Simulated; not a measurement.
# Lattice dynamics of KF (Carobbiite, Fm-3m), part 2 of 3

How does KF (Carobbiite, Fm-3m) vibrate, and is this structure a minimum?

DFT LDA, scalar-relativistic, plane waves, PAW; PAW set soft_1.

So far. Step 4 (Tight relaxation): The forces vanish by symmetry and the pressure is 0.001 GPa, within the tolerances set. The cell now holds 17.19 Å³/atom. The relaxed cell has a = 5.162 Å (conventional setting).

## Step 5: Zone-centre response

The zone centre comes first: it holds the modes that light can see, as far as symmetry allows. The response to a homogeneous field gives the Born charges and the dielectric tensor.

Input file input.yaml:

```yaml
crystal:
  lattice:
    - [0.0, 2.5810340524, 2.5810340524]
    - [2.5810340524, 0.0, 2.5810340524]
    - [2.5810340524, 2.5810340524, 0.0]
  atoms:
    - { symbol: K, position: [0.0, 0.0, 0.0] }
    - { symbol: F, position: [0.5, 0.5, 0.5] }
kpoints:
  mp_grid: { grid: [8, 8, 8] }
hamiltonian:
  xc: lda
  pseudopotentials: { kind: paw, paw: { folder: soft_1 }, xc_functional: pbe }
scf:
  occupations: { method: fixed }
output:
  eigenvalues: true
phonons:
  method: dfpt
  dielectric: true
  rigid_motions: translations
```

Launch:

```console
$ dft run input.yaml --threads 4 --pin off --max-ram 10240MiB --backend cpu --events-out ev --progress --plain --runs-dir out
```

Numbers of over 12 decimals in the logs are rounded to 6 here.

What it wrote:

```text
[...]
Crystal: 2 atoms, lattice volume = 34.388 Å³
Basis set: ecut = 420 eV, 645 PW (Γ), exchange–correlation on 50×50×50 points (8 copies of the dense FFT grid, shifted against one another)
Bands: 12, of which v1, the nominal top of the filled ones, is band 8 counted from 1 (7 counted from 0)
Symmetry: 48 space group operations
k-points: 59 of 512 (irreducible under 8 space group operations, time reversal used)
[...]
SCF iter   1: F=—  HF=-2296.118922 eV  |F-HF|=—  |Δ(HF+E_count)|=         —  Δρ=2.17e-1  dr2=1.37e1  ethr=3.10e-3  ⟨swp⟩=4.7  Hψ=3971  notcnv=0  defer=70
[...]
SCF iter  10: F=-2292.782111 eV  HF=-2292.782111 eV  |F-HF|=4.55e-13  |Δ(HF+E_count)|=  3.85e-10  Δρ=6.00e-8  dr2=1.33e-12  ethr=1.00e-12  ⟨swp⟩=7.1  Hψ=4152  notcnv=0
SCF 1 converged in 10 iterations: F = -2292.782111 eV  dr2 = 1.33e-12
[...]
DFPT response loops at Γ: preconditioner auto → none (the input reference at scf.mixing.eps_inf says where Resta's filter doesn't serve); β = 0.50; Broyden in place of MSR1
SCF converged after 10 iterations
Free energy (F): -2292.782111 eV
[...]
Internal energy: -2292.782111 eV  (E = F + TS)
E sigma→0 (E₀):  -2292.782111 eV
Fermi energy:    1.768265 eV
[...]
--- Band table (eV; the first three rows and the last of 59) ---
  k-point 0: bands = [... 4 lower, -6.9833, 1.7683, 1.7683, 1.7683, 8.1343, 12.5657, 12.5657, 12.5657]
  k-point 1: bands = [... 4 lower, -6.9899, 1.5938, 1.6967, 1.6967, 8.6161, 12.2776, 12.8030, 12.8030]
  k-point 2: bands = [... 4 lower, -7.0056, 1.2297, 1.5294, 1.5294, 9.7769, 11.9279, 13.4001, 13.4001]
  k-point 58: bands = [... 4 lower, -7.0876, 1.2537, 1.6507, 1.6507, 11.5638, 11.5638, 13.4317, 15.7531]
--- Phonons (Γ-DFPT): 2 representative perturbations + reference, on 59 of 512 k-points (Σ response iterations 6) ---
  k mesh reduced under 8 symmetry operations, with k and −k counted as one. Each operation leaves every solved perturbation unchanged. A smaller set is not considered because the run solves the response to a homogeneous field
  ASR residual: 4.615e-5 → 0.000e0 eV/Å²; symmetrization residual: 7.182e-7 eV/Å²
  ASR residual per site (eV/Å²): 1.81e-5 4.62e-5
  Γ frequencies (cm⁻¹): 0.00 0.00 0.00 210.68 210.68 210.68
  ε∞ (high-frequency dielectric tensor):
        2.097239    -0.000000    -0.000000
        0.000000     2.097239    -0.000000
        0.000000     0.000000     2.097239
  ε⁰ (static dielectric tensor: ions relaxed, cell fixed):
        5.429785    -0.000000    -0.000000
       -0.000000     5.429785    -0.000000
       -0.000000    -0.000000     5.429785
  ε⁰ − ε∞ (ionic part):
        3.332546    -0.000000    -0.000000
       -0.000000     3.332546    -0.000000
       -0.000000    -0.000000     3.332546
  softest optical mode at Γ: 210.68 cm⁻¹; the repairs (sum rule, projections) moved no ω² at Γ by more than (0.85 cm⁻¹)²
  Born effective charges Z* (e; rows j = field, columns β = displacement):
    site 0:
         1.14966   -0.00000    0.00000
        -0.00000    1.14966   -0.00000
        -0.00000   -0.00000    1.14966
    site 1:
        -1.14966    0.00000    0.00000
         0.00000   -1.14966    0.00000
         0.00000    0.00000   -1.14966
  Z* charge neutrality: 1.255e-6 e pre-enforcement
  k-mesh period / interband length: 29.2 Å / 0.88 Å = 33.32 at k = (0.0000, 0.0000, 0.0000), direct gap 6.366 eV — 14 or more, which is no proof of convergence
  optical modes at Γ without the LO–TO term, one row a degenerate level:
      ω (cm⁻¹)  modes    IR ((D/Å)²/amu)
        210.68      3             7.1548
  optical modes at Γ + LO–TO along q̂ = [1.0000, 0.0000, 0.0000]:
      ω (cm⁻¹)  modes    IR ((D/Å)²/amu)
        210.68      2             4.7698
        338.99      1             2.3849
  optical modes at Γ + LO–TO along q̂ = [0.0000, 1.0000, 0.0000]:
      ω (cm⁻¹)  modes    IR ((D/Å)²/amu)
        210.68      2             4.7698
        338.99      1             2.3849
  optical modes at Γ + LO–TO along q̂ = [0.0000, 0.0000, 1.0000]:
      ω (cm⁻¹)  modes    IR ((D/Å)²/amu)
        210.68      2             4.7698
        338.99      1             2.3849
```

The job ended after 4.8 s (4 threads of Intel Xeon Platinum 8488C (Sapphire Rapids), shared host; peak memory 0.37 GiB).

Numbers from this step:

```
sum-rule residual before enforcement                    : 4.62e-5 eV/Å²
miss of the charge sum rule                             : 1.25e-6 e
point group                                             : m-3m
highest optical mode at the zone centre (no LO-TO term) : 210.7 cm⁻¹
lowest optical zone-centre mode                         : 210.7 cm⁻¹
mean high-frequency dielectric constant                 : 2.097
largest Born charge (third of the trace)                : 1.150 e
mean static dielectric constant                         : 5.430
top of the zone-centre spectrum with the field          : 339.0 cm⁻¹
```

Without the LO-TO term. Patterns of degenerate modes are one choice out of their space. The modes at Γ (shares of kinetic energy by element, %):

```
mode  frequency (cm⁻¹)  symmetry  K %  F %
   1               0.0  acoustic   67   33
   2               0.0  acoustic   67   33
   3               0.0  acoustic   67   33
   4             210.7       T1u   33   67
   5             210.7       T1u   33   67
   6             210.7       T1u   33   67
```

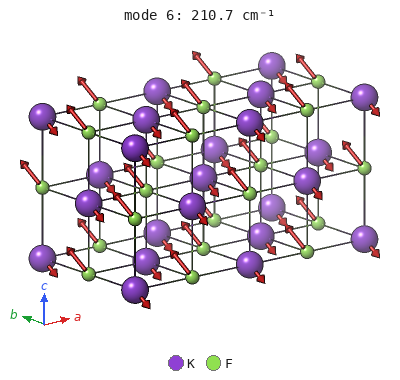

Displacement patterns of mode 6 at Γ; arrows are exaggerated. 2×1×1 conventional cells are drawn. Some periodic images of atoms are drawn too.

Optical modes at the zone centre, without and with the macroscopic field of the longitudinal modes; each column is sorted by frequency, so a row need not hold one and the same mode. Modes with and without the field, by row:

```
rank among optical modes  no field (cm⁻¹)  q along (1, 0, 0) (cm⁻¹)
                       1            210.7                     210.7
                       2            210.7                     210.7
                       3            210.7                       339
```

Born charge (rows field, columns displacement) (e), principal values of the symmetric part by kind of site:

| atom | atoms with these values | low | middle | high | mean |
| --- | --- | --- | --- | --- | --- |
| K1 | 1 | 1.15 | 1.15 | 1.15 | 1.15 |
| F2 | 1 | -1.15 | -1.15 | -1.15 | -1.15 |

In full for K1:

```
1.15 0.00 0.00
0.00 1.15 0.00
0.00 0.00 1.15
```

High-frequency dielectric tensor:

```
2.10 0.00 0.00
0.00 2.10 0.00
0.00 0.00 2.10
```

Static dielectric tensor (ions relaxed, fixed cell):

```
5.43 0.00 0.00
0.00 5.43 0.00
0.00 0.00 5.43
```

Transverse modes. Lines of the infrared spectrum (strongest = 100):

| position (cm⁻¹) | label | relative intensity |
| --- | --- | --- |
| 211 | T1u | 100 |

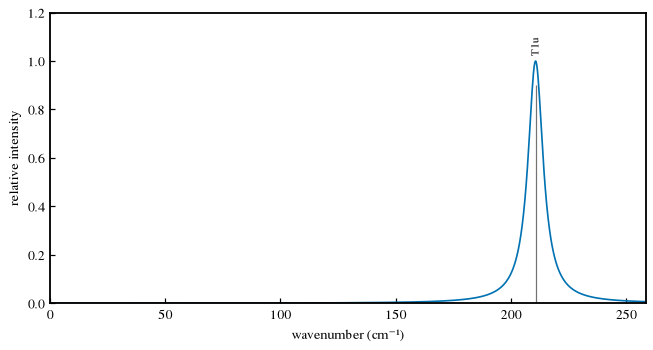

The infrared spectrum, broadened with Lorentzians of width 8 cm⁻¹; bars mark the lines.

Before it was imposed, the acoustic sum rule was missed by 4.6e-5 eV/Å² and the charge sum rule by 1.3e-6 e. Small misses are needed for a sound result but don't prove that mesh and cutoff are converged. The lowest optical mode is real, 211 cm⁻¹.

## Step 6: Phonons on a q mesh

Stability and thermal properties need the whole zone. Linear response on a 4×4×4 q mesh gives force constants as far as a supercell of that size would, and the tensors from the zone-centre run are typed in so that the long-range dipole term is interpolated apart.

input.yaml, the sections that differ from step 5:

```yaml
phonons:
  method: dfpt
  qmesh: [4, 4, 4]
  temperatures: { t_max: 1000, t_step: 50 }
  qpath:
    path:
      - [[0.0, 0.0, 0.0], [0.5, 0.0, 0.5], [0.625, 0.25, 0.625]]
      - [[0.375, 0.375, 0.75], [0.0, 0.0, 0.0], [0.5, 0.5, 0.5], [0.5, 0.25, 0.75], [0.5, 0.0, 0.5]]
    npoints: 10
  non_analytic_term:
    high_frequency_dielectric_tensor: [[2.0972, 0.0, 0.0], [0.0, 2.0972, 0.0], [0.0, 0.0, 2.0972]]
    born_effective_charges:
      - { species: K, tensor: [[1.1497, 0.0, 0.0], [0.0, 1.1497, 0.0], [0.0, 0.0, 1.1497]] }
      - { species: F, tensor: [[-1.1497, 0.0, 0.0], [0.0, -1.1497, 0.0], [0.0, 0.0, -1.1497]] }
    source: "zone-centre run at this cell"
# crystal, kpoints, hamiltonian, scf, output: as in step 5
```

What it wrote:

```text
[...]
Crystal: 2 atoms, lattice volume = 34.388 Å³
Basis set: ecut = 420 eV, 645 PW (Γ), exchange–correlation on 50×50×50 points (8 copies of the dense FFT grid, shifted against one another)
Bands: 12, of which v1, the nominal top of the filled ones, is band 8 counted from 1 (7 counted from 0)
Symmetry: 48 space group operations
k-points: 29 of 512
[...]
SCF iter   1: F=—  HF=-2296.118837 eV  |F-HF|=—  |Δ(HF+E_count)|=         —  Δρ=2.17e-1  dr2=1.38e1  ethr=3.10e-3  ⟨swp⟩=4.7  Hψ=1957  notcnv=0  defer=35
[...]
SCF iter  10: F=-2292.782111 eV  HF=-2292.782111 eV  |F-HF|=1.36e-12  |Δ(HF+E_count)|=  3.86e-10  Δρ=5.92e-8  dr2=1.33e-12  ethr=1.00e-12  ⟨swp⟩=5.1  Hψ=2147  notcnv=0
SCF 1 converged in 10 iterations: F = -2292.782111 eV  dr2 = 1.33e-12
[...]
NSCF: frozen V_eff on 29 k-points
[...]
DFPT response loops at q = (0, 0, 0) (fractional): preconditioner auto → none (the input reference at scf.mixing.eps_inf says where Resta's filter doesn't serve); β = 0.50; Broyden in place of MSR1
[...]
SCF converged after 10 iterations
Free energy (F): -2292.782111 eV
[...]
Internal energy: -2292.782111 eV  (E = F + TS)
E sigma→0 (E₀):  -2292.782111 eV
Fermi energy:    1.768265 eV
[...]
--- Band table (eV; the first three rows and the last of 29) ---
  k-point 0: bands = [... 4 lower, -6.9833, 1.7683, 1.7683, 1.7683, 8.1343, 12.5657, 12.5657, 12.5657]
  k-point 1: bands = [... 4 lower, -6.9899, 1.5938, 1.6967, 1.6967, 8.6161, 12.2776, 12.8030, 12.8030]
  k-point 2: bands = [... 4 lower, -7.0056, 1.2297, 1.5294, 1.5294, 9.7769, 11.9279, 13.4001, 13.4001]
  k-point 28: bands = [... 4 lower, -7.0876, 1.2537, 1.6507, 1.6507, 11.5638, 11.5638, 13.4317, 15.7531]
--- Phonons (Γ-DFPT): 2 representative perturbations + reference (Σ response iterations 6) ---
  ASR residual: 4.822e-5 → 0.000e0 eV/Å²; symmetrization residual: 8.470e-7 eV/Å²
  ASR residual per site (eV/Å²): 1.82e-5 4.82e-5
  Γ frequencies (cm⁻¹): 0.00 0.00 0.00 210.68 210.68 210.68
--- Phonons (arbitrary-q DFPT): 8 irreducible q on the 4×4×4 mesh ---
  q = [0.0000, 0.0000, 0.0000] (star 1, of the zone-centre solve; hermiticity 8.12e-7, symmetrization 6.41e-13): -0.00 0.00 0.00 210.68 210.68 210.68
  q = [0.0000, 0.0000, 0.2500] (star 8, 2 solved perturbations on 288 of 512 k-point pairs; hermiticity 3.01e-7, symmetrization 2.17e-13): 86.17 86.17 127.30 204.53 204.53 317.90
[...]
q = [0.0000, 0.2500, 0.2500] (star 6, 4 solved perturbations in 528 linear systems a pass and spin channel, the states on 164 of 512 k-point pairs; hermiticity 2.86e-7, symmetrization 2.04e-13): 62.72 62.72 160.94 214.81 214.81 277.60
[...]
sum rule: each row above includes the acoustic sum rule's correction from the zone centre's row sums; it moved no ω² by more than (0.83 cm⁻¹)²
  mesh force constants: q→R imaginary residual 3.98e-18; ASR residual 4.822e-5 → 0.000e0 eV/Å²; symmetrization residual 1.776e-15 eV/Å²
  interpolated dispersion: 63 rows × 6 modes
  density of states and harmonic sums: on the 24×24×24 q-mesh, interpolated from the force constants of a 4×4×4 supercell (with the dipole–dipole term of supplied tensors)
  largest difference from the sums on the solved wave vectors: F 1.16e-2 eV, S 1.56e-5 and C_V 4.00e-6 eV/K
  zero-point energy: 0.066138 eV/cell   skipped modes (ω ≤ 0): 3   left out of the sums: 3.62e-5 of the cell's modes: C_V's classical limit lies that fraction below 3 k_B per atom; for a crystal, a wire or a layer, F and S can be off by more, and a phonons.interpolated_qmesh denser along its periods is the remedy for the sampling
```

It took 47 s on 4 threads; peak memory 0.77 GiB; 2.4 min of CPU time.

This step gave:

- sum-rule residual before enforcement: 4.82e-5 eV/Å²
- lowest frequency on the path: 0 cm⁻¹
- highest frequency on the path or at a solved wavevector: 339 cm⁻¹
- mean frequency: 177.8 cm⁻¹
- Debye temperature (second moment): 349 K
- logarithmic mean frequency: 166.1 cm⁻¹
- lowest mode on the q mesh (acoustic modes at Γ apart): 62.72 cm⁻¹
- zero-point energy per atom: 33.07 meV
- heat capacity at 300 K: 23.35 J/(mol atoms K)
- vibrational entropy at 300 K: 31.44 J/(mol atoms K)

Frequencies (cm⁻¹) solved at each irreducible wavevector; negative means imaginary. Frequencies by wavevector, by row:

| q in reciprocal lattice units | star | mode 1 | mode 2 | mode 3 | mode 4 | mode 5 | mode 6 |
| --- | --- | --- | --- | --- | --- | --- | --- |
| 0 0 0 | 1 | 0 | 0 | 0 | 210.7 | 210.7 | 210.7 |
| 0 0 0.25 | 8 | 86.2 | 86.2 | 127.3 | 204.5 | 204.5 | 317.9 |
| 0 0 -0.5 | 4 | 129.1 | 129.1 | 193.4 | 193.4 | 210.1 | 275.1 |
| 0 0.25 0.25 | 6 | 62.7 | 62.7 | 160.9 | 214.8 | 214.8 | 277.6 |
| 0 0.25 -0.5 | 24 | 107.3 | 139.3 | 168.2 | 207.5 | 215.7 | 248.3 |
| 0 0.25 -0.25 | 12 | 106.2 | 129 | 179.1 | 192.6 | 219.6 | 267.7 |
| 0 -0.5 -0.5 | 3 | 87.1 | 87.1 | 170 | 217.9 | 217.9 | 227.9 |
| 0.25 -0.5 -0.25 | 6 | 135.7 | 135.7 | 151.6 | 214.7 | 223.4 | 223.4 |

Interpolated from a 4×4×4 q mesh, with the LO-TO term (at Γ the limit along the path; where Γ stands inside the path, tables give the limit on arrival). The phonon branches at the labelled points (cm⁻¹):

```csv
point,branch 1,branch 2,branch 3,branch 4,branch 5,branch 6
Γ,0,0,0,211,211,339
X,87,87,170,218,218,228
U,111,151,152,208,225,230
jump to K,111,151,152,208,225,230
Γ,0,0,0,211,211,339
L,129,129,193,193,210,275
W,136,136,152,215,223,223
X,87,87,170,218,218,228
```

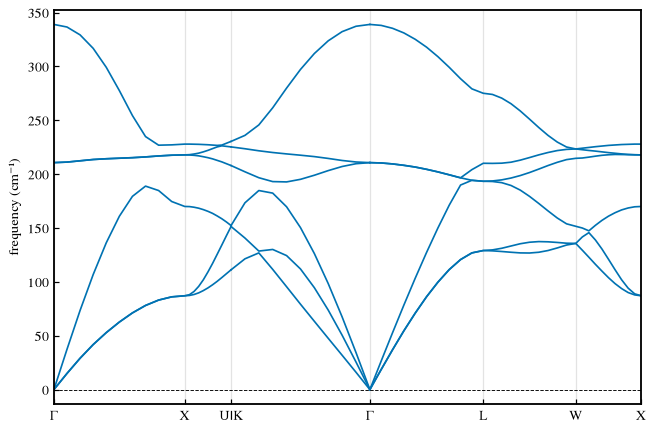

Phonon branches along the path.

The phonon density of states has structure finer than the step of the table below, so its rows give means over 25 cm⁻¹, whole bins alone (the curve runs from 2.5 to 338 cm⁻¹). Peaks (cm⁻¹: height): 127.5: 0.0464, 172.5: 0.0384, 212.5: 0.0947.

Tetrahedra on a 24×24×24 mesh, mean over bins of 5 cm-1. Interpolated from a 4×4×4 q mesh. The phonon density of states by wavenumber; means over each step:

| wavenumber (cm⁻¹) | phonon density of states (1/cm⁻¹/cell) |
| --- | --- |
| 25 | 8.3e-4 |
| 50 | 0.00376 |
| 75 | 0.0110 |
| 100 | 0.0237 |
| 125 | 0.0370 |
| 150 | 0.0159 |
| 175 | 0.0255 |
| 200 | 0.0471 |
| 225 | 0.0447 |
| 250 | 0.0126 |
| 275 | 0.00966 |
| 300 | 0.00549 |
| 325 | 0.00277 |

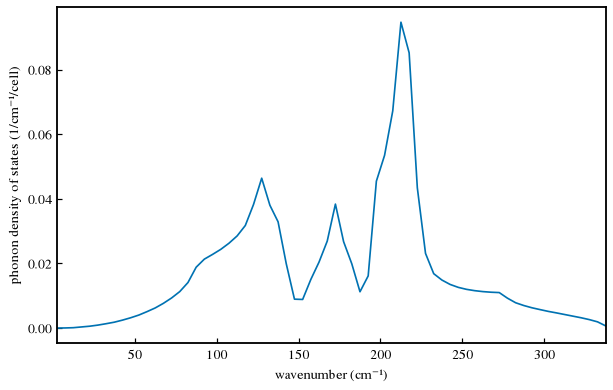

Phonon density of states against wavenumber.

The partial phonon density of states has structure finer than the step of the table below, so its rows give means over 20 cm⁻¹, whole bins alone (the curve runs from -10 to 358 cm⁻¹). Peaks (cm⁻¹: height): F 214.6: 0.0645; K 128.9: 0.0393, 172.9: 0.0260, 214.6: 0.0290.

Phonopy on the run's constants, 19x19x19 mesh, Gaussian sigma 2.6 cm-1. Interpolated from a 4×4×4 q mesh. Partial phonon density of states against wavenumber; means over each step; values in 1/cm⁻¹/cell:

| wavenumber (cm⁻¹) | F | K |
| --- | --- | --- |
| 0 | 7.7e-6 | 1.5e-5 |
| 20 | 1.7e-4 | 3.6e-4 |
| 40 | 7.2e-4 | 0.00155 |
| 60 | 0.00180 | 0.00404 |
| 80 | 0.00402 | 0.00950 |
| 100 | 0.00625 | 0.0172 |
| 120 | 0.00596 | 0.0296 |
| 140 | 0.00349 | 0.0218 |
| 160 | 0.00438 | 0.0141 |
| 180 | 0.00666 | 0.0169 |
| 200 | 0.0361 | 0.0104 |
| 220 | 0.0423 | 0.0180 |
| 240 | 0.0134 | 0.00131 |
| 260 | 0.0103 | 0.00106 |
| 280 | 0.00731 | 0.00146 |
| 300 | 0.00408 | 0.00137 |
| 320 | 0.00240 | 0.00101 |
| 340 | 4.9e-4 | 2.3e-4 |

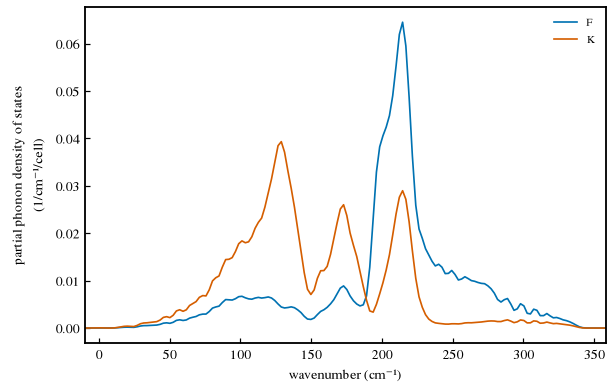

Partial phonon density of states against wavenumber.

Second derivatives of the energy by pair, one row for each kind of neighbour of each atom listed. Each entry sums the pair over the periodic images of the supercell that the q mesh stands for, and in a polar crystal it holds the long-range dipole part too. Force constants by pair, by row:

| atom | neighbour | distance (Å) | third of the trace (eV/Å²) | along the pair's line (eV/Å²) |
| --- | --- | --- | --- | --- |
| K1 | itself | 0 | 3.627 | – |
| K1 | F | 2.581 | -0.5015 | -0.9073 |
| K1 | K | 3.65 | -0.0505 | -0.5292 |
| K1 | F | 4.47 | 0.0036 | 0.1892 |
| K1 | K | 5.162 | -0.0306 | -0.1685 |
| K1 | F | 5.771 | 0.0185 | 0.117 |
| K1 | K | 6.322 | -0.0155 | -0.0828 |
| K1 | K | 7.3 | -0.0191 | -0.098 |
| F2 | itself | 0 | 3.132 | – |
| F2 | K | 2.581 | -0.5015 | -0.9073 |
| F2 | F | 3.65 | 0.0093 | -0.3074 |
| F2 | K | 4.47 | 0.0036 | 0.1892 |
| F2 | F | 5.162 | -0.0783 | -0.2792 |
| F2 | K | 5.771 | 0.0185 | 0.117 |
| F2 | F | 6.322 | -0.0116 | -0.0729 |
| F2 | F | 7.3 | -0.0154 | -0.0916 |

Harmonic thermodynamic functions per atom, from the density of states. Interpolated from a 4×4×4 q mesh. Thermodynamic functions, by row:

| T (K) | F_vib (meV/atom) | S (J/mol-atom/K) | C_V (J/mol-atom/K) |
| --- | --- | --- | --- |
| 0 | 33.07 | 0 | 0 |
| 50 | 32.75 | 2.293 | 5.679 |
| 100 | 29.81 | 9.348 | 14.92 |
| 200 | 13.03 | 22.3 | 21.58 |
| 300 | -15.07 | 31.44 | 23.35 |
| 400 | -51.35 | 38.27 | 24.02 |
| 500 | -93.9 | 43.66 | 24.35 |
| 600 | -141.5 | 48.12 | 24.53 |
| 700 | -193.4 | 51.91 | 24.64 |
| 800 | -249 | 55.21 | 24.71 |
| 900 | -307.7 | 58.12 | 24.76 |
| 1000 | -369.3 | 60.73 | 24.79 |

Harmonic mean-square displacement, third of the trace. Interpolated from a 4×4×4 q mesh. Mean square displacements, by row:

```csv
T (K),K1 U_eq (Å²),F2 U_eq (Å²)
0,0.00331,0.00488
100,0.00533,0.00667
300,0.01345,0.01512
600,0.02639,0.02919
```

Symmetry leaves 8 wavevectors to solve. The lowest mode among them, the acoustic zeros apart, lies at q = (0, 0.25, 0.25) and is real, 62.7 cm⁻¹.

[end of part 2 of 3]

[Logs are printed without paths, hosts, clocks, repeated set-up lines and the standing remarks that a program may print on its own settings, such as how far it seeks lower states.]

[Hosts, paths, dates, database ids (printed as entryN), source tags and the programs' standing remarks are cut or masked in the printed files.]
